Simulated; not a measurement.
# Cu_i (void) (+2) in a 54-atom cell of CaO (Fm-3m)

Wanted: the geometry of Cu_i (void) at charge +2 in CaO (Fm-3m), and the states that it brings. We take a cell of 54 host atoms with 1 Cu put in.

Main program and level: unnamed code; plane-wave PAW DFT, r2SCAN; relaxation and single points of a defect supercell at fixed charge in a uniform background.

**1. Starting point**

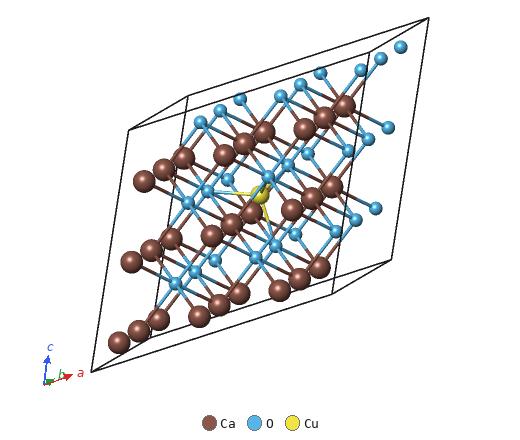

The starting structure, seen slightly off an axis (calcium brown, oxygen blue, copper yellow). Bonds to atoms that aren't drawn are left out.

The cell holds 55 atoms: 27 Ca, 27 O and 1 Cu. Cell: a = 10.173 Å, b = 10.173 Å, c = 10.173 Å, α = 60.0°, β = 60.0°, γ = 60.0°. It derives from CaO (space group Fm-3m). Nearest the centre at fractional (0.083, 0.750, 0.750): Cu55 at 0.00 Å, O54 at 2.08 Å, Ca17 at 2.08 Å, Ca5 at 2.08 Å, O16 at 2.08 Å, O12 at 2.08 Å, Ca13 at 2.08 Å, Ca35 at 2.08 Å. The cell carries charge +2.

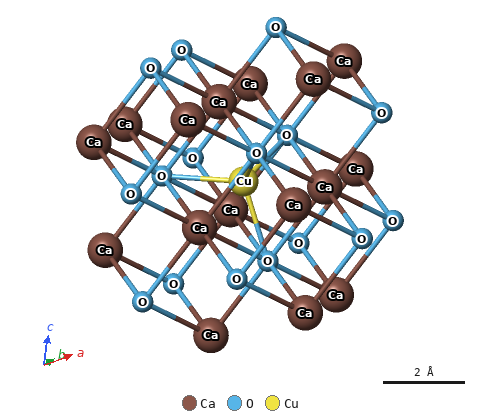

The atoms within 5 Å of the centre.

Structure file:

```xyz
55
Lattice="0.0000 7.1931 7.1931 7.1931 0.0000 7.1931 7.1931 7.1931 0.0000" Properties=species:S:1:pos:R:3 pbc="T T T"
Ca    0.0000    0.0000    0.0000
O     2.3977    2.3977    2.3977
Ca    2.3977    2.3977    0.0000
O     4.7954    4.7954    2.3977
Ca    4.7954    4.7954    0.0000
O     7.1931    7.1931    2.3977
Ca    2.3977    0.0000    2.3977
O     4.7954    2.3977    4.7954
Ca    4.7954    2.3977    2.3977
O     7.1931    4.7954    4.7954
Ca    7.1931    4.7954    2.3977
O     9.5908    7.1931    4.7954
Ca    4.7954    0.0000    4.7954
O     7.1931    2.3977    7.1931
Ca    7.1931    2.3977    4.7954
O     9.5908    4.7954    7.1931
Ca    9.5908    4.7954    4.7954
O    11.9885    7.1931    7.1931
Ca    0.0000    2.3977    2.3977
O     2.3977    4.7954    4.7954
Ca    2.3977    4.7954    2.3977
O     4.7954    7.1931    4.7954
Ca    4.7954    7.1931    2.3977
O     7.1931    9.5908    4.7954
Ca    2.3977    2.3977    4.7954
O     4.7954    4.7954    7.1931
Ca    4.7954    4.7954    4.7954
O     7.1931    7.1931    7.1931
Ca    7.1931    7.1931    4.7954
O     9.5908    9.5908    7.1931
Ca    4.7954    2.3977    7.1931
O     7.1931    4.7954    9.5908
Ca    7.1931    4.7954    7.1931
O     9.5908    7.1931    9.5908
Ca    9.5908    7.1931    7.1931
O    11.9885    9.5908    9.5908
Ca    0.0000    4.7954    4.7954
O     2.3977    7.1931    7.1931
Ca    2.3977    7.1931    4.7954
O     4.7954    9.5908    7.1931
Ca    4.7954    9.5908    4.7954
O     7.1931   11.9885    7.1931
Ca    2.3977    4.7954    7.1931
O     4.7954    7.1931    9.5908
Ca    4.7954    7.1931    7.1931
O     7.1931    9.5908    9.5908
Ca    7.1931    9.5908    7.1931
O     9.5908   11.9885    9.5908
Ca    4.7954    4.7954    9.5908
O     7.1931    7.1931   11.9885
Ca    7.1931    7.1931    9.5908
O     9.5908    9.5908   11.9885
Ca    9.5908    9.5908    9.5908
O    11.9885   11.9885   11.9885
Cu   10.7896    5.9942    5.9942
```

Screening for the image-charge correction: ε∞ = 3.85, ε0 = 16.67, computed on the host (DFPT, PBEsol, on the r2SCAN cell), and a cell off the functional's own equilibrium shifts the ionic part.

The cell's shortest repeat is 10.2 Å.

Spin is on, and the cell's moment is fixed at 1 μB.

**2. Geometry, r2SCAN**

Random displacements of about 0.05 Å break the site symmetry at the start, so that the relaxation can reach a distorted minimum if there is one. Forces are taken at one point at (¼, ¼, ¼). The cell holds 2 electrons fewer than the neutral one, with a uniform background that keeps it neutral on the whole. The electron count is odd, so at least one spin is unpaired; this run locks the moment at 1 μB.

File qp2_M1.relax/input.yaml:

```yaml
crystal:
  lattice:
    - [0.0, 2.39769239, 2.39769239]
    - [2.39769239, 0.0, 2.39769239]
    - [2.39769239, 2.39769239, 0.0]
  atoms:
    - { symbol: Ca, position: [0.0, 0.0, 0.0] }
    - { symbol: O, position: [0.5, 0.5, 0.5] }
  supercell: [3, 3, 3]
  defects: [{ interstitial: { symbol: Cu, position: [0.083333, 0.75, 0.75] } }]
total_charge: 2
basis:
  ecutwfc: 500
  xc_grid: 2
hamiltonian:
  xc: r2scan
  pseudopotentials: { kind: paw, paw: { folder: soft_1 } }
kpoints:
  mp_grid: { grid: [1, 1, 1], shift: [0.25, 0.25, 0.25] }
magnetization:
  spin_polarized: true
  initial_magnetization: 1
  spin_locking: { lock_magnetization: hard }
scf:
  occupations: { method: fixed }
  max_iter: 80
output:
  forces: true
  charged_corrections: { epsilon: 3.85, static_epsilon: 16.67 }
relax:
  f_tol: 0.02
  max_steps: 80
  random_displacement: { amplitude: 0.05, seed: 772 }
checkpoint:
  write: "../qp2_M1.relax.run"
  compress: false
  write_wavefunctions: true
  write_every: 100000
```

Launch:

```
dft run input.yaml --threads 4 --pin off --max-ram 15073MiB --backend cpu --events-out ev --progress --plain --runs-dir out
```

Numbers of over 12 decimals in the logs are rounded to 6 here.

Output:

```text
[... repeated set-up lines and file paths are left out, and long positions are rounded to six places ...]
Warning: This run holds its total moment fixed (magnetization.spin_locking.lock_magnetization: hard) and mixes its density by anderson or broyden (scf.mixing.algorithm, typed or taken by auto). [...]
Engine: dft, x86_64-unknown-linux-gnu
Pseudopotentials: kind: paw
Pseudopotential: Ca, paw, valence charge 10, recommended cutoff 500 eV (meta_gga), soft_1/Ca.paw
Pseudopotential: O, paw, valence charge 6, recommended cutoff 500 eV (meta_gga), soft_1/O.paw
Pseudopotential: Cu, paw, valence charge 19, recommended cutoff 500 eV (meta_gga), soft_1/Cu.paw
Functional definition: r2SCAN
  parameter k0 = 0.174
  parameter k1 = 0.065
  parameter a1 = 4.9479
  exchange = r2scan_x(k0 = k0, k1 = k1, a1 = a1)
  correlation = r2scan_c
Crystal: 55 atoms, lattice volume = 744.345 Å³
Basis set: ecut = 500 eV, 18883 PW (Γ), exchange–correlation on 150×150×150 points (8 copies of the dense FFT grid, shifted against one another)
Bands: 280, of which v1, the nominal top of the filled ones, is band 225 counted from 1 (224 counted from 0)
Symmetry: 1 space group operations
k-points: 1
Non-local potential: Ca, projectors of the file, l = 0: 3, l = 1: 2, l = 2: 2
Non-local potential: O, projectors of the file, l = 0: 2, l = 1: 2, l = 2: 1
Non-local potential: Cu, projectors of the file, l = 0: 3, l = 1: 2, l = 2: 3, l = 3: 1
PAW form: soft (Blöchl's): semilocal exchange-correlation on the pseudo side does not see the compensation charge
PAW frozen core: Ca, regenerated for the run's functional (the file was generated under x = pbe(κ = 0.804, μ = 0.219515), c = pbe(β = 0.066725))
PAW frozen core: O, regenerated for the run's functional (the file was generated under x = pbe(κ = 0.804, μ = 0.219515), c = pbe(β = 0.066725))
PAW frozen core: Cu, regenerated for the run's functional (the file was generated under x = pbe(κ = 0.804, μ = 0.219515), c = pbe(β = 0.066725))
PAW one-centre angular grid: Ca, 302 points (default); XC on 160 Gauss nodes
PAW one-centre angular grid: O, 302 points (default); XC on 160 Gauss nodes
PAW one-centre angular grid: Cu, 590 points (default); XC on 160 Gauss nodes
Initial density: superposition of atomic densities (chi_scale 0.1, normalization cell, long waves kept (reshape's long-wave potential 0.04 eV rms))
Starting moments: Σ|m| = 1 μB on 55 of 55 sites
Initial wavefunctions: pseudopotential atomic-orbital guess
Functional: x = r2scan, c = r2scan; τ floored in thin density (d = 2e-4 eV/Å³)
SCF iter   1: F=—  HF=-71286.594697 eV  |F-HF|=—  |Δ(HF+E_count)|=         —  Δρ=4.51e-2 (↑4.26e-2 ↓4.51e-2)  dr2=5.21e1  dr2_τ=3.39e-1  dr2_m=4.87e-2  M=1.000 μB ∫|m|=1.050 μB  β_m=1.20  ethr=3.10e-3  ⟨swp⟩=6.0  Hψ=1723  notcnv=0  defer=104
preconditioner: auto → Resta (q_TF=auto, 2.508 Å⁻¹)  ε∞=3.2  [insulator: Δε(μ)=0.007 eV  Ē_g=17.971 eV  n_scr=180 (ndim 8)  ℏωp=26.8 eV  f_vac=0.000  ε∞_Penn≈3.2]
spin=Collinear: Resta preconditioning applied to the charge; magnetization (m = ρ↑ − ρ↓) channel mixes plain (no charge-response kernel on spin).
SCF iter   2: F=—  HF=-71280.387020 eV  |F-HF|=—  |Δ(HF+E_count)|=    6.21e0  Δρ=2.04e-2 (↑2.04e-2 ↓2.04e-2)  dr2=1.30e1  dr2_τ=2.03e-1  dr2_m=2.31e-3  M=1.000 μB ∫|m|=1.189 μB  β_m=1.20  ethr=3.10e-3  ⟨swp⟩=4.0  Hψ=1052  notcnv=0  defer=102  κ⁻¹=1.0e0(r=1)
SCF iter   3: F=—  HF=-71279.449464 eV  |F-HF|=—  |Δ(HF+E_count)|=   9.38e-1  Δρ=1.26e-2 (↑1.25e-2 ↓1.26e-2)  dr2=5.30e0  dr2_τ=5.19e-2  dr2_m=2.07e-3  M=1.000 μB ∫|m|=1.224 μB  β_m=1.20  ethr=2.91e-3  ⟨swp⟩=4.0  Hψ=910  notcnv=0  defer=104  κ⁻¹=5.1e-2(r=2)
SCF iter   4: F=—  HF=-71280.383753 eV  |F-HF|=—  |Δ(HF+E_count)|=   9.34e-1  Δρ=6.10e-3 (↑5.44e-3 ↓6.10e-3)  dr2=7.93e-1  dr2_τ=1.31e-2  dr2_m=1.09e-2  M=1.000 μB ∫|m|=1.248 μB  β_m=1.20  ethr=1.18e-3  ⟨swp⟩=3.0  Hψ=1050  notcnv=0  defer=102  κ⁻¹=2.0e-2(r=3)
SCF iter   5: F=—  HF=-71280.568884 eV  |F-HF|=—  |Δ(HF+E_count)|=   1.85e-1  Δρ=3.54e-3 (↑3.46e-3 ↓3.54e-3)  dr2=2.28e-1  dr2_τ=5.36e-3  dr2_m=8.04e-4  M=1.000 μB ∫|m|=1.254 μB  β_m=1.20  ethr=1.77e-4  ⟨swp⟩=3.0  Hψ=636  notcnv=0  defer=107  κ⁻¹=2.5e-3(r=4)
SCF iter   6: F=—  HF=-71280.619083 eV  |F-HF|=—  |Δ(HF+E_count)|=   5.02e-2  Δρ=2.53e-3 (↑1.60e-3 ↓2.53e-3)  dr2=7.78e-2  dr2_τ=1.99e-3  dr2_m=6.83e-3  M=1.000 μB ∫|m|=1.254 μB  β_m=1.20  ethr=5.09e-5  ⟨swp⟩=3.0  Hψ=592  notcnv=0  defer=107  κ⁻¹=1.5e-3(r=5)
SCF iter   7: F=—  HF=-71280.624577 eV  |F-HF|=—  |Δ(HF+E_count)|=   5.49e-3  Δρ=1.42e-3 (↑1.13e-3 ↓1.42e-3)  dr2=3.36e-2  dr2_τ=6.23e-4  dr2_m=7.52e-4  M=1.000 μB ∫|m|=1.254 μB  β_m=1.20  ethr=1.73e-5  ⟨swp⟩=2.0  Hψ=566  notcnv=0  defer=107  κ⁻¹=3.9e-4(r=6)
SCF iter   8: F=—  HF=-71280.630463 eV  |F-HF|=—  |Δ(HF+E_count)|=   5.89e-3  Δρ=7.86e-4 (↑3.48e-4 ↓7.86e-4)  dr2=6.68e-3  dr2_τ=1.86e-4  dr2_m=8.75e-4  M=1.000 μB ∫|m|=1.257 μB  β_m=1.20  ethr=7.48e-6  ⟨swp⟩=3.0  Hψ=653  notcnv=0  defer=107  κ⁻¹=5.4e-5(r=7)
SCF iter   9: F=—  HF=-71280.632560 eV  |F-HF|=—  |Δ(HF+E_count)|=   2.10e-3  Δρ=2.98e-4 (↑2.40e-4 ↓2.98e-4)  dr2=8.33e-4  dr2_τ=3.22e-5  dr2_m=2.57e-5  M=1.000 μB ∫|m|=1.254 μB  β_m=1.20  ethr=1.49e-6  ⟨swp⟩=2.0  Hψ=772  notcnv=0  defer=107  κ⁻¹=1.2e-5(r=8)
SCF iter  10: F=—  HF=-71280.633248 eV  |F-HF|=—  |Δ(HF+E_count)|=   6.87e-4  Δρ=1.88e-4 (↑1.64e-4 ↓1.88e-4)  dr2=3.52e-4  dr2_τ=1.13e-5  dr2_m=5.26e-6  M=1.000 μB ∫|m|=1.254 μB  β_m=1.20  ethr=1.86e-7  ⟨swp⟩=2.5  Hψ=781  notcnv=0  defer=107  κ⁻¹=1.4e-5(r=8)
SCF iter  11: F=—  HF=-71280.633530 eV  |F-HF|=—  |Δ(HF+E_count)|=   2.82e-4  Δρ=1.10e-4 (↑6.98e-5 ↓1.10e-4)  dr2=9.67e-5  dr2_τ=1.42e-6  dr2_m=4.62e-6  M=1.000 μB ∫|m|=1.254 μB  β_m=1.20  ethr=7.85e-8  ⟨swp⟩=2.0  Hψ=899  notcnv=0  defer=107  κ⁻¹=1.1e-5(r=8)
SCF iter  12: F=—  HF=-71280.633548 eV  |F-HF|=—  |Δ(HF+E_count)|=   1.80e-5  Δρ=8.45e-5 (↑4.90e-5 ↓8.45e-5)  dr2=5.19e-5  dr2_τ=2.86e-7  dr2_m=2.41e-6  M=1.000 μB ∫|m|=1.254 μB  β_m=1.20  ethr=2.15e-8  ⟨swp⟩=2.0  Hψ=652  notcnv=0  defer=107  κ⁻¹=1.9e-5(r=8)
SCF iter  13: F=—  HF=-71280.633558 eV  |F-HF|=—  |Δ(HF+E_count)|=   9.53e-6  Δρ=8.19e-5 (↑4.54e-5 ↓8.19e-5)  dr2=4.63e-5  dr2_τ=2.59e-7  dr2_m=2.60e-6  M=1.000 μB ∫|m|=1.254 μB  β_m=1.20  ethr=1.16e-8  ⟨swp⟩=2.0  Hψ=652  notcnv=0  defer=107  κ⁻¹=1.1e-5(r=8)
SCF iter  14: F=—  HF=-71280.633565 eV  |F-HF|=—  |Δ(HF+E_count)|=   7.32e-6  Δρ=7.93e-5 (↑4.42e-5 ↓7.93e-5)  dr2=4.35e-5  dr2_τ=1.97e-7  dr2_m=2.28e-6  M=1.000 μB ∫|m|=1.254 μB  β_m=1.20  ethr=1.03e-8  ⟨swp⟩=2.0  Hψ=554  notcnv=0  defer=107  κ⁻¹=5.3e-6(r=8)
[...]
SCF iter   5: F=—  HF=-71285.353827 eV  |F-HF|=—  |Δ(HF+E_count)|=   5.76e-6  Δρ=1.69e-5 (↑1.45e-5 ↓1.69e-5)  dr2=3.34e-6  dr2_τ=6.67e-8  dr2_m=4.80e-8  M=1.000 μB ∫|m|=1.157 μB  β_m=1.20  ethr=2.74e-9  ⟨swp⟩=2.0  Hψ=911  notcnv=0  defer=98  κ⁻¹=8.7e-4(r=4)
SCF iter   6: F=—  HF=-71285.353830 eV  |F-HF|=—  |Δ(HF+E_count)|=   2.95e-6  Δρ=1.15e-5 (↑7.91e-6 ↓1.15e-5)  dr2=1.06e-6  dr2_τ=1.54e-8  dr2_m=3.48e-8  M=1.000 μB ∫|m|=1.158 μB  β_m=1.20  ethr=7.44e-10  ⟨swp⟩=2.0  Hψ=911  notcnv=0  defer=98  κ⁻¹=1.4e-4(r=5)
SCF iter   7: F=—  HF=-71285.353832 eV  |F-HF|=—  |Δ(HF+E_count)|=   2.04e-6  Δρ=8.51e-6 (↑5.65e-6 ↓8.51e-6)  dr2=3.94e-7  dr2_τ=4.66e-9  dr2_m=1.72e-8  M=1.000 μB ∫|m|=1.158 μB  β_m=1.20  ethr=2.36e-10  ⟨swp⟩=2.0  Hψ=911  notcnv=0  defer=98  κ⁻¹=3.5e-5(r=6)
SCF iter   8: F=—  HF=-71285.353833 eV  |F-HF|=—  |Δ(HF+E_count)|=   1.07e-6  Δρ=7.22e-6 (↑4.81e-6 ↓7.22e-6)  dr2=2.73e-7  dr2_τ=2.70e-9  dr2_m=1.17e-8  M=1.000 μB ∫|m|=1.158 μB  β_m=1.20  ethr=8.78e-11  ⟨swp⟩=2.0  Hψ=911  notcnv=0  defer=98  κ⁻¹=8.3e-6(r=7)
SCF iter   9: F=—  HF=-71285.353835 eV  |F-HF|=—  |Δ(HF+E_count)|=   1.51e-6  Δρ=5.16e-6 (↑3.30e-6 ↓5.16e-6)  dr2=1.43e-7  dr2_τ=1.23e-9  dr2_m=7.21e-9  M=1.000 μB ∫|m|=1.158 μB  β_m=1.20  ethr=6.08e-11  ⟨swp⟩=3.0  Hψ=1081  notcnv=0  defer=98  κ⁻¹=3.3e-6(r=8)
SCF iter  10: F=—  HF=-71285.353836 eV  |F-HF|=—  |Δ(HF+E_count)|=   7.83e-7  Δρ=3.67e-6 (↑2.47e-6 ↓3.67e-6)  dr2=8.09e-8  dr2_τ=9.32e-10  dr2_m=3.29e-9  M=1.000 μB ∫|m|=1.158 μB  β_m=1.20  ethr=2.23e-11  ⟨swp⟩=4.0  Hψ=1637  notcnv=0  κ⁻¹=6.5e-5(r=8)
SCF iter  11: F=-71285.353836 eV  HF=-71285.353836 eV  |F-HF|=4.71e-8  |Δ(HF+E_count)|=   4.77e-7  Δρ=1.93e-6 (↑1.43e-6 ↓1.93e-6)  dr2=2.61e-8  dr2_τ=4.08e-10  dr2_m=8.26e-10  M=1.000 μB ∫|m|=1.158 μB  ethr=1.80e-11  ⟨swp⟩=4.0  Hψ=1637  notcnv=0
SCF 20 converged in 11 iterations: F = -71285.353836 eV  dr2 = 2.61e-8
relax step  20: F+E_penalty+E_count = -71285.35383620 eV  Δ(F+E_penalty+E_count) = -4.196e-4 eV  max|allowed force component| = 8.613e-3 eV/Å  Δτ_max = 0.0062 Å  (11 SCF iters, accepted)
NSCF: frozen V_eff on 1 k-points
the band table was solved once a step of the walk had ended and its energy, with any forces and stress, was formed, with the checks that follow a solve (2514 applications of the Hamiltonian). They found nothing against the state; [...]
iter 1 solved again at ethr=5.81e-12 eV; its pass at ethr=3.10e-3 eV (dr2=2.61e-8 eV) is discarded
SCF iter   1: F=—  HF=-71285.353836 eV  |F-HF|=—  |Δ(HF+E_count)|=         —  Δρ=1.93e-6 (↑1.43e-6 ↓1.93e-6)  dr2=2.60e-8  dr2_τ=4.08e-10  dr2_m=8.26e-10  M=1.000 μB ∫|m|=1.158 μB  β_m=1.20  ethr=5.81e-12  ⟨swp⟩=1.0  Hψ=1554  notcnv=0
SCF iter   2: F=-71285.353836 eV  HF=-71285.353836 eV  |F-HF|=3.96e-8  |Δ(HF+E_count)|=   2.44e-8  Δρ=1.72e-6 (↑1.21e-6 ↓1.72e-6)  dr2=1.89e-8  dr2_τ=2.51e-10  dr2_m=5.76e-10  M=1.000 μB ∫|m|=1.158 μB  ethr=5.80e-12  ⟨swp⟩=3.0  Hψ=1243  notcnv=0
SCF 21 converged in 2 iterations: F = -71285.353836 eV  dr2 = 1.89e-8
NSCF: frozen V_eff on 1 k-points
the band table was solved once a step of the walk had ended and its energy, with any forces and stress, was formed, with the checks that follow a solve (1803 applications of the Hamiltonian). They found nothing against the state; [...]
SCF converged after 2 iterations
Stability not checked: this state was not tested for a lower state beside it, because the mixer in use, unlike msr1, does not test its closes by its own steps (another_mixer; see scf.mixing.algorithm and scf.lower_state_search)
Magnetization: 1.0000 μB (225.0000 up, 224.0000 down)
Absolute magnetization: 1.1544 μB (∫|ρ↑−ρ↓|, with the PAW one-centre terms)
Spin contamination: 0.0037 ħ² per cell (⟨S²⟩ above its minimum at these occupations)
Per-site moments (μB) at R_I (Å): [(0.000193414, 0.981732), (-9.155643008515445e-5, 0.984988), (-0.000504978, 0.973779), [... 52 left out ...]
Free energy (F): -71285.353836 eV
Harris-Foulkes:  -71285.353836 eV  (|F-HF|=3.96e-8)
Internal energy: -71285.353836 eV  (E = F + TS)
E sigma→0 (E₀):  -71285.353836 eV
Fermi energy:    7.907114 (↑ 7.758814, ↓ 7.907114) eV
--- Per-component energies (eV) ---
  E_band       = -3472.377760
  E_kinetic    = 11768.744187
  E_local      = -30988.473734  (includes V_loc(G=0)·N_el)
  E_nonlocal   = 4713.300973
  E_hartree    = 11098.663387
  E_xc         = -5453.551800
  E_vxc        = -7767.033693  (∫ρ·V_xc dr)
  E_paw        = -29795.479629  (= ΣΔE_a)
  E_vpaw       = -3873.162428  (= ΣTr[D̂ρ^β])
  E_aug_tail   = 0.007610  (compensation charges beyond the density's cutoff)
  E_vtau       = 476.912995  (kinetic-family band-sum trace: ∫τ·v_τ [+ j·A + Jᵃ·Aᵃ] dr)
  E_ewald      = -32621.443344
  E_core_change = -7.121487  (= ΣΔE_core)
  E_smearing   = -0.000000  (= −TS)
  E_closure    = 0.000000  (closes the sum)
  E_deformation_potential = 39.345513  (in the stress; not in F)
  Σ components = -71285.353836   (vs F -71285.353836, Δ=0.00e0)
--- Forces (eV/Å), atoms counted from 1 ---
  atom   1  Ca     0.00091790     0.00317479     0.00109579
  atom   2  O      0.00079011     0.00014997     0.00215495
  [... 2 atoms left out ...]
  atom   5  Ca    -0.00225476     0.00489619    -0.00476072
  [... 6 atoms left out ...]
  atom  12  O      0.00731667    -0.00309918     0.00662477
  atom  13  Ca    -0.00036371     0.00121321     0.00205081
  [... 2 atoms left out ...]
  atom  16  O      0.00374605     0.00571331    -0.00487136
  atom  17  Ca     0.00594102     0.00405553     0.00422605
  atom  18  O      0.00033278     0.00112686    -0.00141120
  [... 16 atoms left out ...]
  atom  35  Ca     0.00378539    -0.00371031    -0.00147644
  [... 12 atoms left out ...]
  atom  48  O     -0.00032579    -0.00100290     0.00069804
  [... 5 atoms left out ...]
  atom  54  O     -0.00214925     0.00079868     0.00518190
  atom  55  Cu    -0.00638955    -0.00784830     0.00118975
  max |Σ_I F_I| component: 4.27e-2 eV/Å
--- Charged-cell corrections in eV (Makov–Payne, q = +2.000 e, ε = 16.670) ---
  F (periodic)     = -71285.353836  (uncorrected; the corrections below are reported, never added to it)
  E_corr1          = +0.550589  (monopole, q²α_M/2εL)
  F Makov-Payne    = -71284.803247  (F + E_corr1; no measured alignment; for a localised charge, not one spread in a band: unchecked)
  no potential alignment in this run, which stands beside a crystal: run the host's input off dft write-host-input, and read the two finished runs by dft place-levels (neither reads a slab, a wire or a sheet, whose cell leaves a vacuum)
--- Band table (eV) ---
  k-point 0 ↑: bands = ["-108.5854", "-64.9057", "-64.5430", "-63.7954", [... 272 left out ...] "16.0916", "16.1593", "16.1682", "16.2368"]
  k-point 0 ↓: bands = ["-107.7138", "-63.6448", "-63.6091", "-63.4740", [... 272 left out ...] "16.0920", "16.1650", "16.1709", "16.2421"]
--- Relaxed structure (20 steps of the walk, 18 accepted, 0 SCFs on fresh bases) ---
  F+E_penalty+E_count = -71285.35383620 eV   max|allowed force component| = 8.613e-3 eV/Å
  atoms:
    - { symbol: Ca, position: [-0.000237, 0.001339, 0.001555] }
    - { symbol: O, position: [0.166577, 0.167283, 0.167607] }
    [... 2 atoms left out ...]
    - { symbol: Ca, position: [-0.009596, 0.033467, 0.658151] }
    [... 6 atoms left out ...]
    - { symbol: O, position: [0.159053, 0.509991, 0.837491] }
    - { symbol: Ca, position: [-0.009672, 0.657955, 0.033769] }
    [... 2 atoms left out ...]
    - { symbol: O, position: [0.158943, 0.837244, 0.510456] }
    - { symbol: Ca, position: [-0.021881, 0.650909, 0.651096] }
    - { symbol: O, position: [0.166500, 0.826114, 0.826329] }
    [... 16 atoms left out ...]
    - { symbol: Ca, position: [0.377542, 0.655983, 0.656224] }
    [... 12 atoms left out ...]
    - { symbol: O, position: [0.829535, 0.496243, 0.836077] }
    [... 5 atoms left out ...]
    - { symbol: O, position: [0.852979, 0.823580, 0.823931] }
    - { symbol: Cu, position: [0.088764, 0.736378, 0.736871] }
```

The job ended after 16 min (4 threads of Intel Xeon Platinum 8259CL at 2.50GHz (Skylake/Cascade Lake), shared host; peak memory 3.4 GiB).

(Part 1 of 2 ends here.)

[Logs are printed without paths, hosts, clocks, repeated set-up lines and the standing remarks that a program may print on its own settings, such as how far it seeks lower states.]

[Hosts, paths, dates, database ids (printed as entryN), source tags and the programs' standing remarks are cut or masked in the printed files.]

[A defect's name tells the site on which it was built; relaxed atoms can leave that site.]

[For some hosts the program warned that the k-mesh of the response run may be too coarse for force constants and the static dielectric constant; such warnings are not shown here.]
